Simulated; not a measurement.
# How the atoms sit in SnSb

SnSb in the cubic space group F4̄3m; a = 6.783 Å. This is the relaxed structure, by PBEsol.

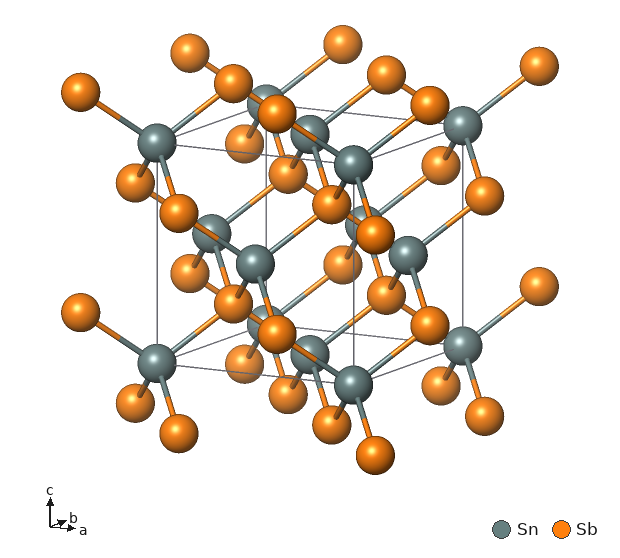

The frame is the conventional cell. Atoms beyond the cell are drawn where they complete the neighbours of those inside.

Around each Sn lie four Sb, at the corners of a regular tetrahedron, 2.94 Å away. The SnSb₄ tetrahedra share corners with one another. Each Sb is bound to four Sn. The bonds link all atoms into one three-dimensional net.

The conventional cell holds 4 formula units in 312.0 Å³, which makes a density of 5.12 g/cm³. Whether SnSb takes this structure at room conditions isn't tested here.

The run (cell relaxation, PBEsol, SnSb, 2 atoms, k-mesh 10×10×10, cutoff 420 eV) took 11 s on 4 threads of Arm Neoverse V1, shared host.
